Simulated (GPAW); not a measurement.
# Y L₃ ELNES/XANES of YB2 (P6/mmm) from DFT, part 2 of 3

What does one-electron theory with a core hole give for the Y L₃ edge of YB2 (P6/mmm)?

GPAW 26.7.0; X-ray absorption from dipole matrix elements to empty bands, plane-wave PAW LDA.

So far. Step 2 (Ground state of the crystal): The mesh shows no gap, so the system is treated as a metal and the core electron is put at the Fermi level (neutral cell). Step 3 (Spectrum without a core hole, Y atom 1): Main maxima below 30 eV (height): 6.8 eV (2.47), 18.6 eV (0.58) and 27.4 eV (0.81). At an L edge the dipole rule selects empty d (and weakly s) states on the absorber, and the strong line at the onset measures the empty part of its d band.

### Step 5. Spectrum with XCH, Y atom 1

The holes are 6.6 Å apart. In GPAW the data set carries the hole's charge, so charge=0 means a charged cell and charge=-1 a neutral one. The excited electron is kept in the cell, where it fills the lowest empty states and screens the hole. After the field has converged, empty bands are computed with the density fixed and the dipole matrix elements are summed.

xas.py

```python
import numpy as np
from ase import Atoms
from ase.parallel import parprint, paropen
from gpaw import GPAW, PW, FermiDirac, Mixer, MixerDif, setup_paths
from gpaw.test import gen
setup_paths.insert(0, '.')
gen('Y', name='fch2p', xcname='LDA', corehole=(2, 1, 1), write_xml=True)
from gpaw.mpi import world
world.barrier()

atoms = Atoms('Y8B16',
    cell=[[6.6084, 0, 0],
     [-3.3042, 5.72304228, 0],
     [0, 0, 7.693]],
    scaled_positions=[[0, 0, 0],
     [0, 0, 0.5],
     [0, 0.5, 0],
     [0.5, 0, 0],
     [0, 0.5, 0.5],
     [0.5, 0, 0.5],
     [0.5, 0.5, 0],
     [0.5, 0.5, 0.5],
     [0.33333333, 0.16666667, 0.25],
     [0.33333333, 0.16666667, 0.75],
     [0.33333333, 0.66666667, 0.25],
     [0.83333333, 0.16666667, 0.25],
     [0.33333333, 0.66666667, 0.75],
     [0.83333333, 0.16666667, 0.75],
     [0.83333333, 0.66666667, 0.25],
     [0.83333333, 0.66666667, 0.75],
     [0.16666667, 0.33333333, 0.25],
     [0.16666667, 0.33333333, 0.75],
     [0.16666667, 0.83333333, 0.25],
     [0.66666667, 0.33333333, 0.25],
     [0.16666667, 0.83333333, 0.75],
     [0.66666667, 0.33333333, 0.75],
     [0.66666667, 0.83333333, 0.25],
     [0.66666667, 0.83333333, 0.75]],
    pbc=True)
atoms.calc = calc = GPAW(legacy_gpaw=True, mode=PW(430), xc='LDA', setups={0: 'fch2p'},
    kpts={'size': (4, 4, 3), 'gamma': True}, occupations=FermiDirac(0.1),
    charge=-1, mixer=Mixer(0.1, 5, 50), maxiter=150,
    convergence={'density': 0.0001}, txt='scf.txt')
energy = atoms.get_potential_energy() + calc.get_reference_energy()
ef = calc.get_fermi_level()
out = dict(energy=energy, fermi=ef, forces=atoms.get_forces().tolist())
parprint(f'all-electron energy {energy:.4f} eV, Fermi level {ef:.4f} eV')
ev = np.array([[calc.get_eigenvalues(k, s) for k in range(len(calc.get_ibz_k_points()))] for s in range(calc.get_number_of_spins())])
out['homo'], out['lumo'], out['counts'] = ev[ev < ef].max(), ev[ev > ef].min(), sorted(set((ev < ef).sum((0, 2)).tolist()))
out['filled'] = (ev[:, 0] < ef).sum(1).tolist()

from ase.units import Ha
from gpaw.xas import dipole_matrix_elements
nb = int(calc.get_number_of_electrons() / 2) + 216
top, nb = nb, nb + 8 + nb // 12
nscf = calc.fixed_density(kpts={'size': (4, 4, 3), 'gamma': True}, nbands=nb,
    convergence={'bands': top, 'eigenstates': 1e-5}, maxiter=60, txt='nscf.txt')
cell = atoms.cell.array
ops = [cell.T @ U.T @ np.linalg.inv(cell.T) for U in nscf.wfs.kd.symmetry.op_scc]
E = np.arange(-6, 34, 0.1)
fwhm = np.interp(E, [4, 25], [1.5, 3.5])
Y, X, zero, highest = 0, 0, 1e9, 1e9
for spin in range(nscf.get_number_of_spins()):
    wfs = nscf.wfs
    A = dipole_matrix_elements(wfs.setups[0])
    eps = np.zeros((wfs.kd.nibzkpts, nb))
    d = np.zeros((3, A.shape[1], wfs.kd.nibzkpts, nb), complex)
    for kpt in wfs.kpt_u:
        if kpt.s == spin and 0 in kpt.P_ani:
            eps[kpt.k] = kpt.eps_n * Ha
            d[:, :, kpt.k] = (kpt.weight * wfs.nspins / 2) ** 0.5 * np.inner(A, kpt.P_ani[0])
    world.sum(eps)
    world.sum(d)
    T = np.einsum('amkn,bmkn->abkn', d, d.conj()).real
    T = sum(np.einsum('ai,ijkn,bj->abkn', R, T, R) for R in ops) / len(ops)
    empty = eps > ef
    zero, highest = min(zero, eps[empty].min()), min(highest, eps[:, top - 1].min())
    lines = [(eps, T, empty)] if spin == 0 else lines + [(eps, T, empty)]
for eps, T, empty in lines:
    f = np.einsum('aakn->akn', T).reshape(3, -1)
    x = eps.ravel() - zero
    w = np.interp(x, E, fwhm) / 2.35482
    g = np.exp(-0.5 * ((E[:, None] - x) / w) ** 2) / (w * (2 * np.pi) ** 0.5)
    Y = Y + (f * empty.ravel()) @ g.T
    X = X + (f * ~empty.ravel()) @ g.T
out.update(E=E.round(2).tolist(), xas=Y.tolist(), xes=X.tolist(), zero=zero, valid=highest - zero, nk=len(eps), nb=nb)
for i in range(0, len(E), 10):
    parprint(f'{E[i]:7.2f}', *(f'{v:10.3e}' for v in Y[:, i]))
import json
with paropen('out.json', 'w') as f:
    json.dump(out, f)
```

The run is started by

```
> OMP_NUM_THREADS=1 mpirun -n 4 gpaw python xas.py
```

Numbers of over 12 decimals in the logs are rounded to 6 here.

The log of the run:

```text
Input parameters:
  charge: -1
  convergence: {density: 0.0001}
  kpts: {gamma: True,
         size: (4, 4, 3)}
  maxiter: 150
  mixer: {backend: pulay,
          beta: 0.1,
          method: separate,
          nmaxold: 5,
          weight: 50}
  mode: {ecut: 430.0,
         name: pw}
  occupations: {fixmagmom: False,
                name: fermi-dirac,
                width: 0.1}
  setups: {0: fch2p}

Initialize ...

[... PAW data sets ...]

Reference energy: -744399.631763  # eV

Spin-paired calculation

[... convergence settings ...]
Symmetries present (total): 8
  [... symmetry matrices ...]

48 k-points: 4 x 4 x 3 Monkhorst-Pack grid + [1/8,1/8,0.000000]
14 k-points in the irreducible part of the Brillouin zone
       k-points in crystal coordinates                weights
   0:     0.00000000    0.00000000    0.00000000          1/48
   1:     0.00000000    0.00000000    0.33333333          2/48
   2:     0.00000000    0.25000000    0.00000000          2/48
   3:     0.00000000    0.25000000    0.33333333          4/48
   4:     0.00000000    0.50000000    0.00000000          1/48
   5:     0.00000000    0.50000000    0.33333333          2/48
   6:     0.25000000    0.00000000    0.00000000          4/48
   7:     0.25000000    0.00000000    0.33333333          8/48
   8:     0.25000000    0.50000000    0.00000000          4/48
   9:     0.25000000    0.50000000    0.33333333          8/48
          ...
  13:     0.50000000    0.50000000    0.33333333          4/48

Wave functions: Plane wave expansion
  Cutoff energy: 430.000 eV
  Number of coefficients (min, max): 5876, 5907
  Pulay-stress correction: 0.000000 eV/Ang^3 (de/decut=0.000000)
  Using FFTW library
  Wavefunction extrapolation:
    Improved wavefunction reuse through dual PAW basis

Occupation numbers: Fermi-Dirac:
  width: 0.1000  # eV

Eigensolver
   Davidson(niter=2)

Densities:
  Coarse grid: 32*32*40 grid
  Fine grid: 64*64*80 grid
  Total Charge: 0.000000

Density mixing:
  Method: separate
  Backend: pulay
  Linear mixing parameter: 0.1
  old densities: 5
  Width of damping distribution: 1.1
  Damping of long wavelength oscillations: 50

[... Hamiltonian set-up ...]
Number of atoms: 24
Number of atomic orbitals: 168
Number of bands in calculation: 87
Number of valence electrons: 137
Bands to converge: occupied

... initialized

Initializing position-dependent things.

Density initialized from atomic densities
Creating initial wave functions:
  87 bands from LCAO basis set

          B  B    B  B
            B       B
                B       B
         Y       Y
          B       B
           Y B     Y B
            B   B   B   B

         Y       Y
           Y       Y

Atomic positions and initial magnetic moments

Positions:
   0 Y      0.000000    0.000000    0.000000    ( 0.0000,  0.0000,  0.0000)
   1 Y      0.000000    0.000000    3.846500    ( 0.0000,  0.0000,  0.0000)
   2 Y     -1.652100    2.861521    0.000000    ( 0.0000,  0.0000,  0.0000)
   3 Y      3.304200    0.000000    0.000000    ( 0.0000,  0.0000,  0.0000)
   4 Y     -1.652100    2.861521    3.846500    ( 0.0000,  0.0000,  0.0000)
   5 Y      3.304200    0.000000    3.846500    ( 0.0000,  0.0000,  0.0000)
   6 Y      1.652100    2.861521    0.000000    ( 0.0000,  0.0000,  0.0000)
[...]
21 B      3.304200    1.907681    5.769750    ( 0.0000,  0.0000,  0.0000)
  22 B      1.652100    4.769202    1.923250    ( 0.0000,  0.0000,  0.0000)
  23 B      1.652100    4.769202    5.769750    ( 0.0000,  0.0000,  0.0000)

Unit cell:
           periodic     x           y           z      points  spacing
  1. axis:    yes    6.608400    0.000000    0.000000    32     0.1788
  2. axis:    yes   -3.304200    5.723042    0.000000    32     0.1788
  3. axis:    yes    0.000000    0.000000    7.693000    40     0.1923

  Lengths:   6.608400   6.608400   7.693000
  Angles:   90.000000  90.000000 120.000000

Effective grid spacing dv^(1/3) = 0.1922

iter:   1  -199.978759
iter:   2  -192.432850   -0.84  -0.99
iter:   3  -189.632613   -0.90  -1.14
iter:   4  -188.040280   -0.69  -1.30
iter:   5  -188.126150   -1.36  -1.61
iter:   6  -188.241070   -2.27  -1.74
iter:   7  -188.233221   -1.73  -1.99
iter:   8  -188.174876c  -3.20  -2.18
iter:   9  -188.171059c  -3.36  -2.59
iter:  10  -188.169456c  -4.66  -2.76
iter:  11  -188.168738c  -4.44  -2.95
iter:  12  -188.168809c  -4.96  -3.50
iter:  13  -188.168751c  -5.91  -3.69
iter:  14  -188.168800c  -5.85  -3.89
iter:  15  -188.168766c  -6.48  -4.01c
iter:  16  -188.168758c  -6.79  -4.28c
iter:  17  -188.168760c  -8.04c -4.50c

Converged after 17 iterations.

Dipole moment: (-0.000000, -0.000000, -0.000000) |e|*Ang

Energy contributions relative to reference atoms: (reference = -744399.631763)

Kinetic:        +99.363168
Potential:      -85.780986
External:        +0.000000
XC:            -199.600128
Entropy (-ST):   -0.212075
Local:           -2.044776
SIC:             +0.000000
--------------------------
Free energy:   -188.274798
Extrapolated:  -188.168760

Showing only first 2 kpts
 Kpt  Band  Eigenvalues  Occupancy
  0    66      8.21597    1.99221
  0    67      8.21597    1.99221
  0    68      8.35435    1.96928
  0    69      9.08716    0.08081

  1    66      8.22328    1.99162
  1    67      8.22329    1.99162
  1    68      8.71039    1.29140
[...]
Fermi level: 8.77041

No gap
No difference between direct/indirect transitions

Forces in eV/Ang:
  0 Y     0.00000    0.00000    0.00000
  1 Y     0.00000    0.00000    0.00000
  2 Y     0.00000   -0.00000    0.00000
  3 Y    -0.00000    0.00000    0.00000
  4 Y    -0.00000    0.00000    0.00000
  5 Y    -0.00000    0.00000    0.00000
  6 Y     0.00000    0.00000    0.00000
[...]
21 B     0.00000    0.00000    0.07338
 22 B     0.24784    0.14309   -0.24566
 23 B     0.24784    0.14309    0.24566
Scalar-relativistic atomic LDA calculation for Y (Yttrium, Z=39)
Core hole in 2p state (2p occupation: 5.0)
750 radial gridpoints.
|------------------------------------------------|
|------------------------------------------------|
[... the atom generator's iteration count ...]

Energy contributions:
-------------------------
Kinetic:    +3390.169410
XC:          -101.586326
Potential:  -6591.707672
-------------------------
Total:      -3303.124588

state      eigenvalue         ekin         rmax
-----------------------------------------------
1s^2.0 :  -624.020649   785.933785        0.025
2s^2.0 :   -88.104979   159.718374        0.140
2p^5.0 :   -79.278025   154.656858        0.112
3s^2.0 :   -14.821145    41.563665        0.416
3p^6.0 :   -11.851076    38.628153        0.408
3d^10.0:    -6.902769    34.281661        0.347
4s^2.0 :    -2.317952     8.978980        1.088
4p^6.0 :    -1.537864     7.230238        1.182
4d^1.0 :    -0.465087     3.600285        1.531
5s^2.0 :    -0.408502     1.464135        2.930
5p^0.0 :    -0.262947     1.007025        3.543
-----------------------------------------------
(units: Bohr and Hartree)

Generating PAW setup
Kinetic energy of the core from tauc = 3378.447297
Cutoffs:
rc(s)=2.510
rc(p)=2.490
rc(d)=2.430
rc(vbar)=2.450
rc(comp)=2.410
rc(nct)=2.510

Kinetic energy of the core states: 3322.301470
Charge: 1.0
Core electrons: 27.0
Valence electrons: 11.0
Pseudo-core charge: 0.001449
Shape function alpha=1.722
Pseudo-electron charge 6.524097
state    eigenvalue         norm
--------------------------------
4s(2) :    -2.317952     0.579399
5s(2) :    -0.408502     0.963008
4p(6) :    -1.537864     0.451215
5p(0) :    -0.262947     0.957472
4d(1) :    -0.465087     0.730544
*d    :     0.534913
--------------------------------

Diagonalizing with gridspacing h=0.050

state   all-electron     PAW
-------------------------------
4s:      -2.317952    -2.318410
4p:      -1.537864    -1.538528
4d:      -0.465087    -0.465594
*f:                   -0.036509
-------------------------------
all-electron energy -744587.8005 eV, Fermi level 8.7704 eV
[...]
31.00  1.178e-05  1.178e-05  1.380e-05
  32.00  1.138e-05  1.138e-05  1.266e-05
  33.00  1.176e-05  1.176e-05  1.179e-05
```

Run time: 4.8 min. Hardware: 4 MPI ranks of Arm Neoverse V2, shared host; peak memory 0.66 GiB; 19 min of CPU time.

The Y L₃ spectrum, Y atom 1, excited-electron core hole (neutral cell) (energy from the lowest empty level; intensity scaled to a mean of 1 over the first 20 eV; polarised curves are means over the symmetry-equivalent atoms):

```csv
E (eV),isotropic,ε ⊥ c,ε ∥ c
-2.0,0.00,0.00,0.00
-0.5,0.17,0.15,0.20
1.0,0.66,0.59,0.79
2.5,1.72,1.69,1.78
4.0,2.96,2.87,3.15
5.5,2.38,2.42,2.31
7.0,1.37,1.42,1.26
8.5,0.78,0.78,0.78
10.0,0.64,0.61,0.72
11.5,0.56,0.54,0.62
13.0,0.35,0.36,0.31
14.5,0.31,0.35,0.22
16.0,0.41,0.45,0.33
17.5,0.49,0.51,0.46
19.0,0.48,0.49,0.47
20.5,0.45,0.46,0.43
22.0,0.53,0.53,0.51
23.5,0.63,0.64,0.60
25.0,0.71,0.71,0.69
26.5,0.76,0.71,0.86
28.0,0.73,0.65,0.89
29.5,0.67,0.61,0.78
31.0,0.60,0.57,0.67
```

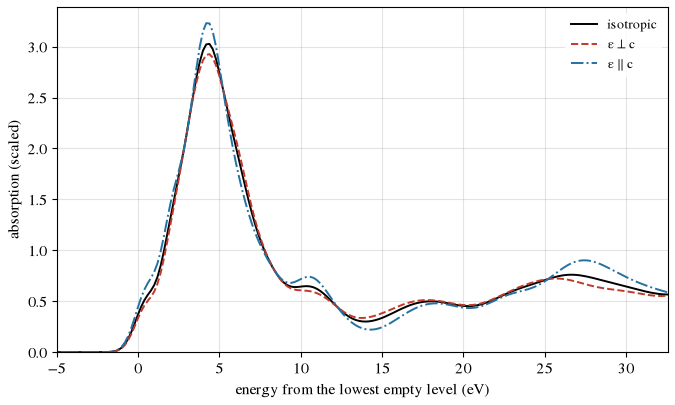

The Y L₃ edge, Y atom 1, excited-electron core hole (neutral cell): main maxima at 4.4 and 26.6 eV.

Main maxima below 30 eV (height): 4.4 eV (3.03) and 26.6 eV (0.76). 

### Step 6. Spectrum with FCH, Y atom 1

The holes are 6.6 Å apart. In GPAW the data set carries the hole's charge, so charge=0 means a charged cell and charge=-1 a neutral one. The excited electron is left out and a uniform background balances the charge. After the field has converged, empty bands are computed with the density fixed and the dipole matrix elements are summed.

Changed against the first core-hole run: core hole to FCH.

Edit xas.py of step 5 so:

```diff
@@ -41,3 +41,3 @@
     kpts={'size': (4, 4, 3), 'gamma': True}, occupations=FermiDirac(0.1),
-    charge=-1, mixer=Mixer(0.1, 5, 50), maxiter=150,
+    charge=0, mixer=Mixer(0.1, 5, 50), maxiter=150,
     convergence={'density': 0.0001}, txt='scf.txt')
```

The log of the run:

```text
Input parameters:
  convergence: {density: 0.0001}
  kpts: {gamma: True,
         size: (4, 4, 3)}
  maxiter: 150
  mixer: {backend: pulay,
          beta: 0.1,
          method: separate,
          nmaxold: 5,
          weight: 50}
  mode: {ecut: 430.0,
         name: pw}
  occupations: {fixmagmom: False,
                name: fermi-dirac,
                width: 0.1}
  setups: {0: fch2p}

Initialize ...

[...]
*d    :     0.534913
--------------------------------

Diagonalizing with gridspacing h=0.050

state   all-electron     PAW
-------------------------------
4s:      -2.317952    -2.318410
4p:      -1.537864    -1.538528
4d:      -0.465087    -0.465594
*f:                   -0.036509
-------------------------------
all-electron energy -744596.4852 eV, Fermi level 8.6538 eV
[...]
32.00  1.139e-05  1.139e-05  1.272e-05
  33.00  1.169e-05  1.169e-05  1.183e-05
[key lines of the parts left out:]
Converged after 17 iterations.
Dipole moment: (-0.000000, -0.000000, -0.000000) |e|*Ang
Free energy:   -196.984210
Fermi level: 8.65377
```

Wall time 4.7 min (4 MPI ranks); peak memory 0.66 GiB; 19 min of CPU time.

```csv
E (eV),first run,this run
-2.0,0.00,0.00
-1.0,0.04,0.06
0.0,0.37,0.43
1.0,0.66,0.68
2.0,1.32,1.29
3.0,2.15,2.13
4.0,2.96,2.95
5.0,2.75,2.77
6.0,2.03,2.04
7.0,1.37,1.38
8.0,0.92,0.92
9.0,0.68,0.68
10.0,0.64,0.63
11.0,0.62,0.62
12.0,0.48,0.49
13.0,0.35,0.35
14.0,0.30,0.30
15.0,0.34,0.33
16.0,0.41,0.40
17.0,0.48,0.47
18.0,0.50,0.50
19.0,0.48,0.48
20.0,0.45,0.45
21.0,0.47,0.46
22.0,0.53,0.52
23.0,0.60,0.59
24.0,0.65,0.65
25.0,0.71,0.70
26.0,0.75,0.75
27.0,0.76,0.76
28.0,0.73,0.73
29.0,0.69,0.69
30.0,0.64,0.65
31.0,0.60,0.60
32.0,0.57,0.57
```

Against the first run the r.m.s. difference is 1 %. The highest intensity below 24 eV stays at 4.4 eV.

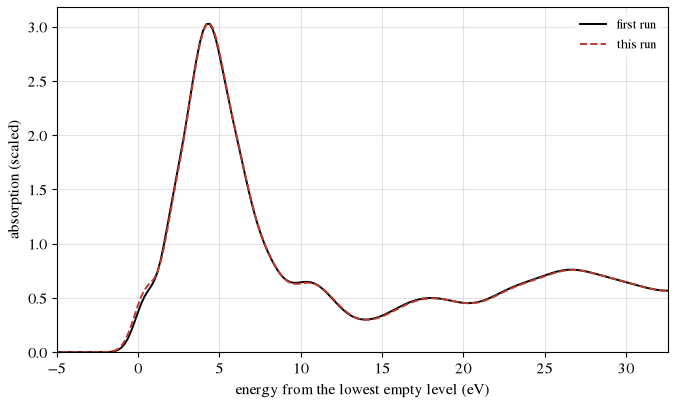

The effect of the change (core hole to FCH).

The photon energy of the zero moves by +0.03 eV.

### Step 7. Reference energy of the supercell

The cell and mesh change for the next run, so it gets a reference energy of its own.

scf.py

```python
import numpy as np
from ase import Atoms
from ase.parallel import parprint, paropen
from gpaw import GPAW, PW, FermiDirac, Mixer, MixerDif, setup_paths
from gpaw.test import gen
setup_paths.insert(0, '.')
gen('Y', name='nch2p', xcname='LDA', corehole=(2, 1, 0), write_xml=True)
from gpaw.mpi import world
world.barrier()

atoms = Atoms('Y2B4',
    cell=[[3.3042, 0, 0],
     [-1.6521, 2.86152114, 0],
     [0, 0, 7.693]],
    scaled_positions=[[0, 0, 0],
     [0, 0, 0.5],
     [0.66666667, 0.33333333, 0.25],
     [0.66666667, 0.33333333, 0.75],
     [0.33333333, 0.66666667, 0.25],
     [0.33333333, 0.66666667, 0.75]],
    pbc=True)
atoms.calc = calc = GPAW(legacy_gpaw=True, mode=PW(430), xc='LDA', setups={0: 'nch2p'},
    kpts={'size': (8, 8, 3), 'gamma': True}, occupations=FermiDirac(0.1),
    charge=0, mixer=Mixer(0.1, 5, 50), maxiter=150,
    convergence={'density': 0.0001}, txt='scf.txt')
energy = atoms.get_potential_energy() + calc.get_reference_energy()
ef = calc.get_fermi_level()
out = dict(energy=energy, fermi=ef, forces=atoms.get_forces().tolist())
parprint(f'all-electron energy {energy:.4f} eV, Fermi level {ef:.4f} eV')
ev = np.array([[calc.get_eigenvalues(k, s) for k in range(len(calc.get_ibz_k_points()))] for s in range(calc.get_number_of_spins())])
out['homo'], out['lumo'], out['counts'] = ev[ev < ef].max(), ev[ev > ef].min(), sorted(set((ev < ef).sum((0, 2)).tolist()))
out['filled'] = (ev[:, 0] < ef).sum(1).tolist()
import json
with paropen('out.json', 'w') as f:
    json.dump(out, f)
```

The run is started by

```
> OMP_NUM_THREADS=1 mpirun -n 4 gpaw python scf.py
```

The log of the run:

```text
Input parameters:
  convergence: {density: 0.0001}
  kpts: {gamma: True,
         size: (8, 8, 3)}
  maxiter: 150
  mixer: {backend: pulay,
          beta: 0.1,
          method: separate,
          nmaxold: 5,
          weight: 50}
  mode: {ecut: 430.0,
         name: pw}
  occupations: {fixmagmom: False,
                name: fermi-dirac,
                width: 0.1}
  setups: {0: nch2p}

Initialize ...

[...]
5s(2) :    -0.155371     0.971849
4p(6) :    -1.027192     0.548140
5p(0) :    -0.054980     0.976393
4d(1) :    -0.097195     0.865310
*d    :     0.902805
--------------------------------

Diagonalizing with gridspacing h=0.050

state   all-electron     PAW
-------------------------------
4s:      -1.763072    -1.763529
4p:      -1.027192    -1.027856
4d:      -0.097195    -0.097523
*f:                    0.059866
-------------------------------
all-electron energy -186670.3058 eV, Fermi level 8.7531 eV
[key lines of the parts left out:]
Converged after 15 iterations.
Dipole moment: (-0.000000, -0.000000, -0.000000) |e|*Ang
Free energy:    -44.105750
Fermi level: 8.75307
```

Run time: 6 s. Hardware: 4 MPI ranks; peak memory 0.19 GiB; 24 s of CPU time.

(Continued in part 3 of 3.)

[Banner, clock and machine lines of the logs are left out without a mark of their own.]

[Logs are printed without paths, hosts, clocks, repeated set-up lines and the standing remarks that a program may print on its own settings, such as how far it seeks lower states.]

[Hosts, paths, dates, database ids (printed as entryN), source tags and the programs' standing remarks are cut or masked in the printed files.]

[Lists of maxima count a maximum above −3 eV only where it reaches 4 % of the highest in the window and stands out from its surroundings by 2 % of it (1.5 % where it reaches 55 %); shoulders and weaker maxima are passed over, and of the rest the first, up to two pre-edge ones and the few strongest are named.]
